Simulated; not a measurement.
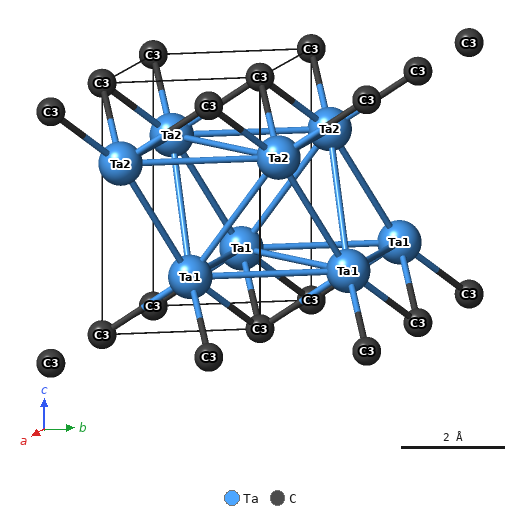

*The input geometry (ball-and-stick view of the cell of the calculation, repeated 2 × 2 × 1, seen slightly off an axis; atoms are numbered from 1 in the order of the input).*

Near neighbours in the crystal (not all of them lie inside the picture): Ta has 3 C at 2.21 Å and 12 Ta at 3.07 to 3.14 Å; C has 6 Ta at 2.21 Å.

# Single-point calculation of Ta$_{2}$C

- system: Ta$_{2}$C (P-3m1, 3 atoms in the cell)
- method: DFT, RPBE, plane waves, PAW, no spin polarisation

The structure derives from an entry of the Crystallography Open Database. Figures and captions count atoms from 1; the log counts them from 0 in places.

The input
```yaml
crystal:
  lattice:
    - [3.1412932058, 0.0, 0.0]
    - [-1.5706466029, 2.720439717, 0.0]
    - [0.0, 0.0, 4.9901774987]
  atoms:
    - { symbol: Ta, position: [0.3333333333, 0.6666666667, 0.2518717223] }
    - { symbol: Ta, position: [0.6666666667, 0.3333333333, 0.7481282777] }
    - { symbol: C, position: [0.0, 0.0, 0.0] }
kpoints:
  mp_grid: { grid: [18, 18, 8] }
hamiltonian:
  xc: rpbe
scf:
  occupations: { method: gaussian, width: 0.1 }
output:
  forces: true
  eigenvalues: true
  stress: true
```

Command:
```bash
dft run input.yaml --threads 1 --pin off --max-ram 2560MiB --backend cpu --events-out ev --progress --plain --runs-dir out
```

What the program printed
```
Engine: dft, x86_64-unknown-linux-gnu
Pseudopotentials: kind: paw
Pseudopotential: Ta, paw, valence charge 13, recommended cutoff 420 eV (normal), Ta.paw
Pseudopotential: C, paw, valence charge 4, recommended cutoff 420 eV (normal), C.paw
Functional definition: RPBE
  parameter kappa = 0.804
  parameter beta = 0.06672455060314922
  exchange = rpbe_x(kappa = kappa, mu = beta*pi^2/3)
  correlation = pbe_c(beta = beta)
Crystal: 3 atoms, lattice volume = 42.645 Å³
Basis set: ecut = 420 eV, 833 PW (Γ), exchange–correlation on 48×48×72 points (8 copies of the dense FFT grid, shifted against one another)
Bands: 19, of which v1, the nominal top of the filled ones, is band 15 counted from 1 (14 counted from 0)
Symmetry: 12 space group operations
Space group: P-3m1 (ITA 164), of the structure as read, at distance tolerance 3.5e-5 Å
k-points: 266 of 2592
Non-local potential: Ta, projectors of the file, l = 0: 3, l = 1: 2, l = 2: 2, l = 3: 1
Non-local potential: C, projectors of the file, l = 0: 2, l = 1: 2, l = 2: 1
PAW form: soft (Blöchl's): semilocal exchange-correlation on the pseudo side does not see the compensation charge
PAW frozen core: Ta, regenerated for the run's functional, and the local potential with it (the file was generated under x = pbe(κ = 0.804, μ = 0.2195149727645171), c = pbe(β = 0.06672455060314922))
PAW frozen core: C, regenerated for the run's functional, and the local potential with it (the file was generated under x = pbe(κ = 0.804, μ = 0.2195149727645171), c = pbe(β = 0.06672455060314922))
PAW one-centre angular grid: Ta, 590 points (default); XC on 64 Gauss nodes
PAW one-centre angular grid: C, 110 points (default); XC on 64 Gauss nodes
Initial density: superposition of atomic densities (neutral atoms: chi_scale 0, normalization atom), corrected by the library's trained network
Initial wavefunctions: pseudopotential atomic-orbital guess
Functional: x = rpbe, c = pbe(β = 0.06672455060314922)
SCF iter   1: F=—  HF=-20143.660952 eV  |F-HF|=—  |Δ(HF+E_count)|=         —  Δρ=7.24e-3  dr2=2.13e-2  ethr=1.77e-3  ⟨swp⟩=5.1  Hψ=23061  notcnv=0
preconditioner: auto → Kerker (q_TF=auto, 2.573 Å⁻¹)  [metal: Δε(μ)=0.005 eV  Ē_g=7.045 eV  σ=0.100 eV  W_gap=0.03  n_scr=10 (ndim 8)  ℏωp=21.3 eV  f_vac=0.000  D(μ)=0.76/eV (n_scr^D=2)]
SCF iter   2: F=—  HF=-20143.657608 eV  |F-HF|=—  |Δ(HF+E_count)|=   3.34e-3  Δρ=3.84e-3  dr2=5.00e-3  ethr=7.09e-5  ⟨swp⟩=1.2  Hψ=7243  notcnv=0
SCF iter   3: F=—  HF=-20143.657058 eV  |F-HF|=—  |Δ(HF+E_count)|=   5.50e-4  Δρ=1.13e-3  dr2=5.85e-4  ethr=1.67e-5  ⟨swp⟩=1.7  Hψ=5942  notcnv=0
SCF iter   4: F=—  HF=-20143.656950 eV  |F-HF|=—  |Δ(HF+E_count)|=   1.08e-4  Δρ=1.39e-4  dr2=9.46e-6  ethr=1.95e-6  ⟨swp⟩=2.1  Hψ=6039  notcnv=0
SCF iter   5: F=—  HF=-20143.656953 eV  |F-HF|=—  |Δ(HF+E_count)|=   3.75e-6  Δρ=2.82e-5  dr2=4.77e-7  ethr=3.15e-8  ⟨swp⟩=2.0  Hψ=6689  notcnv=0
SCF iter   6: F=-20143.656953 eV  HF=-20143.656953 eV  |F-HF|=8.72e-9  |Δ(HF+E_count)|=   7.94e-8  Δρ=6.43e-6  dr2=1.77e-8  ethr=3.33e-10  ⟨swp⟩=6.0  Hψ=22589  notcnv=0
SCF 1 converged in 6 iterations: F = -20143.656953 eV  dr2 = 1.77e-8
  greatest PAW one-centre occupation: 0.999 electrons in one spin orbital (limit 2), on the Ta atom at site 1 (counted from 0), in its partial waves of l = 0
```

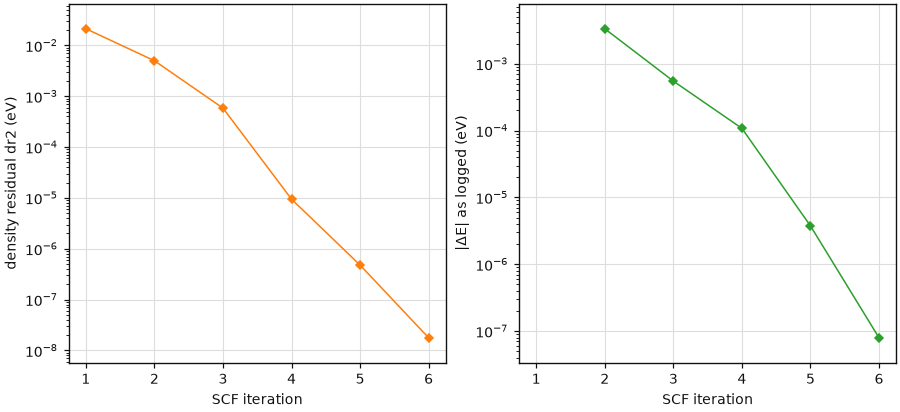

*Convergence of the self-consistent field: density residual dr2 and size of the energy change against the SCF iteration.*

The residual falls at every step.

```
SCF converged after 6 iterations
Free energy (F): -20143.656953 eV
Harris-Foulkes:  -20143.656953 eV  (|F-HF|=8.72e-9)
Internal energy: -20143.653135 eV  (E = F + TS)
E sigma→0 (E₀):  -20143.655044 eV
Entropy (-TS):   -0.003818 eV (-1.273 meV/atom)
Fermi energy:    18.004922 eV
--- Per-component energies (eV) ---
  E_band       = -208.172084
  E_kinetic    = 818.628446
  E_local      = -1223.557860  (includes V_loc(G=0)·N_el)
  E_nonlocal   = 51.762077
  E_hartree    = 421.611415
  E_xc         = -486.236098
  E_vxc        = -468.170084  (∫ρ·V_xc dr)
  E_paw        = -16917.509415  (= ΣΔE_a)
  E_vpaw       = -230.056052  (= ΣTr[D̂ρ^β])
  E_aug_tail   = 0.000301  (compensation charges beyond the density's cutoff)
  E_ewald      = -2808.281533
  E_core_change = -0.070468  (= ΣΔE_core)
  E_smearing   = -0.003818  (= −TS)
  E_closure    = 0.000000  (closes the sum)
  Σ components = -20143.656953   (vs F -20143.656953, Δ=0.00e0)
--- Forces (eV/Å), atoms counted from 1 ---
  atom   1  Ta     0.00000000    -0.00000000     0.05791202
  atom   2  Ta     0.00000000     0.00000000    -0.05791202
  atom   3  C     -0.00000000     0.00000000     0.00000000
  max |Σ_I F_I| component: 3.70e-17 eV/Å
--- Stress (GPa, compression-positive) ---
       -0.993611       0.000000      -0.000000
        0.000000      -0.993611       0.000000
       -0.000000       0.000000      -0.904097
  P = ⅓ Tr σ = -0.9638 GPa (-9.638 kbar)
--- Band table (eV; the first three rows and the last of 266) ---
  k-point 0: bands = ["-49.9913", "-49.9331", "-16.8899", "-16.2960", "-16.2960", "-16.1956", "-16.1956", "-16.1104", "5.0631", "11.3043", "14.4556", "14.4556", "14.8385", "18.0167", "18.4956", "18.4956", "19.0750", "19.0750", "20.3011"]
  k-point 1: bands = ["-49.9891", "-49.9353", "-16.8622", "-16.2923", "-16.2923", "-16.1994", "-16.1994", "-16.1417", "5.1214", "11.1809", "14.4183", "14.4183", "14.9618", "17.8386", "18.3537", "18.3537", "19.2254", "19.2254", "20.5363"]
  k-point 2: bands = ["-49.9828", "-49.9417", "-16.7825", "-16.2815", "-16.2815", "-16.2298", "-16.2103", "-16.2103", "5.2695", "10.8869", "14.3341", "14.3341", "15.2965", "17.4214", "18.0619", "18.0619", "19.7039", "19.7039", "20.9889"]
  k-point 265: bands = ["-49.9278", "-49.9278", "-16.7412", "-16.7412", "-16.6390", "-16.6020", "-16.2528", "-16.2528", "6.9307", "12.3668", "12.3668", "13.8984", "16.5303", "16.8186", "16.8186", "19.2346", "20.2659", "20.2659", "22.8964"]
```

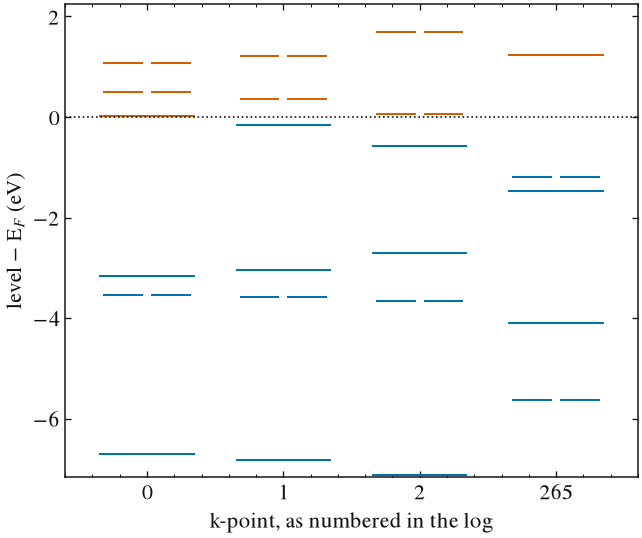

*Kohn–Sham levels near the Fermi level (dotted) at the few k-points that the log prints; levels within 0.02 eV of each other stand side by side.*

The system is metallic on the full mesh.

Summary

- outcome: converged
- space group (tolerance 0.01 Å): P-3m1 (164)
- electrons treated: 30
- free energy: −20143.6570 eV
- Fermi energy: 18.005 eV
- gap on the k-point mesh: none (metallic)
- pressure: −0.96 GPa
- largest force (length of the vector): 0.058 eV/Å
- hardware: 1 thread of Intel Xeon @ 2.70GHz, 189 GiB of memory available, shared host
- wall time: 10 s
- peak memory: 0.48 GiB

Settings chosen away from the usual ones: hamiltonian.xc set to rpbe (from r2scan); basis.ecutwfc removed. Spin–orbit coupling is left out, which matters for Ta.
